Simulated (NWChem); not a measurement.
# COF2 (carbonyl fluoride) at PBE0/aug-cc-pVDZ

What is the vertical singlet–triplet gap of COF2 (carbonyl fluoride) at PBE0/aug-cc-pVDZ? 

The calculation is run with NWChem 7.3.0.

1 further run of the same task is left out (set aside as unsound or not needed). Runs told in other sessions of the task aren't counted.

**Measured values to compare with.**

NIST CCCBDB quotes, for the gas: dipole moment 0.95 D.

The runs below are set against these values where they give the same quantity.

## 1. The molecule

The species is COF2 (4 atoms), meant as a singlet with charge 0. As SMILES, `O=C(F)F`. The shape is that of a PBE0-D4/def2-TZVP optimisation.

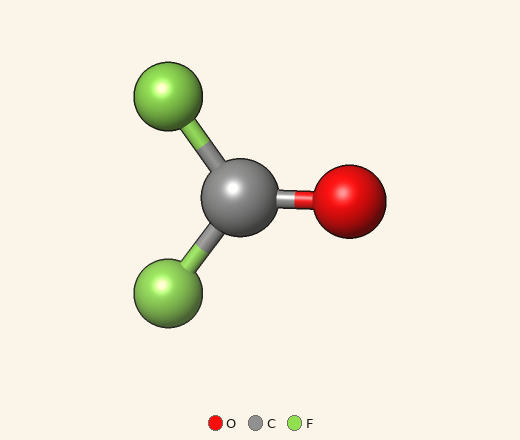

Viewed from a chosen angle; oxygen red, carbon grey, fluorine green.

## 2. Energy and forces at PBE0/aug-cc-pVDZ

The input, cf2o.xyz:

```xyz
4
CF2O PBE0
O     -1.242660    -0.157400     0.153910
C     -0.091830    -0.011630     0.011370
F      0.845490    -0.826670     0.424670
F      0.488990     0.995700    -0.589960
```

The input, cf2o.nw:

```
start cf2o
title "CF2O PBE0"
memory 2200 mb
geometry noautosym nocenter noautoz
   load format xyz cf2o.xyz
end
basis "ao basis" spherical bse
   * library aug-cc-pVDZ
end
dft
   xc pbe0
   grid fine
   convergence energy 1e-08
   iterations 100
   mulliken
end
task dft gradient
```

Command:

```console
$ nwchem cf2o.nw > cf2o.out
```

The program printed (excerpt; [...] marks lines left out):

```text
[...]
          Wavefunction type:  closed shell.
          No. of atoms     :     4
          No. of electrons :    32
[...]
          Charge           :     0
          Spin multiplicity:     1
[...]
          AO basis - number of functions:    92
[...]
              XC Information
              --------------
                         PBE0 Method XC Functional
                     Hartree-Fock (Exact) Exchange  0.250
          PerdewBurkeErnzerhof Exchange Functional  0.750
            Perdew 1991 LDA Correlation Functional  1.000 local
           PerdewBurkeErnz. Correlation Functional  1.000 non-local
[...]
 d= 0,ls=0.0,diis     1   -312.5722403111 -4.33D+02  1.78D-02  1.72D+00     2.7
[...]
 d= 0,ls=0.0,diis     8   -312.7538558456  5.68D-09  2.48D-06  2.19D-07    16.6
         Total DFT energy =     -312.753855845607
      One electron energy =     -670.484348916249
           Coulomb energy =      272.192962020396
    Exchange-Corr. energy =      -34.598900592323
 Nuclear repulsion energy =      120.136431642570
[...]
      Total Density - Mulliken Population Analysis
     ---------------------------------------------
    Atom       Charge   Shell Charges
 -----------   ------   -------------------------------------------------------
    1 O    8     8.33   2.01  0.85  0.98  0.12  2.82  1.46  0.06  0.02  0.03
    2 C    6     5.01   2.02  0.67  0.05 -0.04  1.94  0.03 -0.01  0.35  0.00
    3 F    9     9.33   2.01  0.90  1.04  0.13  3.33  1.83  0.08  0.01  0.01
    4 F    9     9.33   2.01  0.90  1.04  0.13  3.33  1.83  0.08  0.01  0.01
[...]
  wavefunction    = closed shell
                         DFT ENERGY GRADIENTS
    atom               coordinates                        gradient
                 x          y          z           x          y          z
   1 O      -2.348287  -0.297443   0.290848    0.014627   0.001853  -0.001812
   2 C      -0.173534  -0.021978   0.021486   -0.003494  -0.000440   0.000431
   3 F       1.597744  -1.562180   0.802510   -0.006832   0.005767  -0.002914
   4 F       0.924057   1.881600  -1.114863   -0.004301  -0.007180   0.004294
[...]
```

Wall time 27 s (1 thread of Intel Xeon Platinum 8259CL at 2.50GHz (Skylake/Cascade Lake), shared host); peak memory 0.11 GiB.

## 3. The triplet: the energy at UPBE0/aug-cc-pVDZ

The input, test.nw:

```
start test
title "CF2O energy"
memory stack 880 mb heap 220 mb global 1100 mb

geometry units angstroms noautosym nocenter noautoz
 O       -1.242660      -0.157400       0.153910
 C       -0.091830      -0.011630       0.011370
 F        0.845490      -0.826670       0.424670
 F        0.488990       0.995700      -0.589960
end

basis spherical bse
 * library aug-cc-pVDZ
end

dft
 xc pbe0
 mult 3
 grid fine
 convergence energy 1e-08
 maxiter 100
 mulliken
 print medium
end

task dft energy
```

Command:

```console
$ nwchem test.nw > test.out
```

The program printed (excerpt; [...] marks lines left out):

```text
[...]
          Wavefunction type:  spin polarized.
          No. of atoms     :     4
          No. of electrons :    32
[...]
          Charge           :     0
          Spin multiplicity:     3
[...]
          AO basis - number of functions:    92
[...]
              XC Information
              --------------
                         PBE0 Method XC Functional
                     Hartree-Fock (Exact) Exchange  0.250
          PerdewBurkeErnzerhof Exchange Functional  0.750
            Perdew 1991 LDA Correlation Functional  1.000 local
           PerdewBurkeErnz. Correlation Functional  1.000 non-local
[...]
 d= 0,ls=0.0,diis     1   -312.2163051852 -4.32D+02  1.96D-01  4.55D-01     3.3
[...]
 d= 0,ls=0.0,diis    12   -312.5099707524 -3.08D-09  1.45D-07  1.72D-10    31.2
[...]
         Total DFT energy =     -312.509970752442
      One electron energy =     -670.465250502088
           Coulomb energy =      272.480217383648
    Exchange-Corr. energy =      -34.661369276571
 Nuclear repulsion energy =      120.136431642570
[...]
      Total Density - Mulliken Population Analysis
     ---------------------------------------------
    Atom       Charge   Shell Charges
 -----------   ------   -------------------------------------------------------
    1 O    8     8.14   2.01  0.87  1.00  0.11  2.77  1.31  0.02  0.02  0.03
    2 C    6     5.17   2.02  0.61  0.04 -0.04  2.16  0.12  0.00  0.29 -0.03
    3 F    9     9.34   2.01  0.89  1.04  0.12  3.32  1.84  0.08  0.01  0.02
    4 F    9     9.34   2.01  0.89  1.04  0.12  3.32  1.84  0.08  0.01  0.02
[...]
      <S2> =      2.0061 (Exact =     2.0000)
[...]
```

Run time: 32 s. Hardware: 1 thread of Intel Xeon Platinum 8259CL at 2.50GHz (Skylake/Cascade Lake), shared host; peak memory 0.11 GiB.

## 4. Results

Level: PBE0/aug-cc-pVDZ.

| quantity | value |
| --- | --- |
| singlet: total energy | -312.75386 Eh |
| singlet: dipole moment | 1.09 D |
| singlet: HOMO energy | -10.40 eV |
| singlet: LUMO energy | -0.51 eV |
| singlet: HOMO–LUMO gap | 9.89 eV |
| singlet: largest force on an atom | 0.764 eV/Å |
| triplet: total energy | -312.50997 Eh |
| triplet: dipole moment | 0.52 D |
| triplet: HOMO energy (highest over α and β) | -3.65 eV |
| triplet: ⟨S²⟩ | 2.006 |
| vertical energy of the triplet above the singlet | 6.636 eV |

At this shape the triplet lies 6.64 eV (153 kcal/mol) above the singlet. The largest force (singlet) is 0.76 eV/Å: the shape isn't a stationary point for this species at this level. Mulliken charges (singlet) run from -0.33 on O1 to +0.99 on C2; in a basis this large or diffuse they mean little. At PBE0/aug-cc-pVDZ: The measured dipole moment is 0.95 D (NIST CCCBDB); the computed value is 0.14 D (15 %) too high.
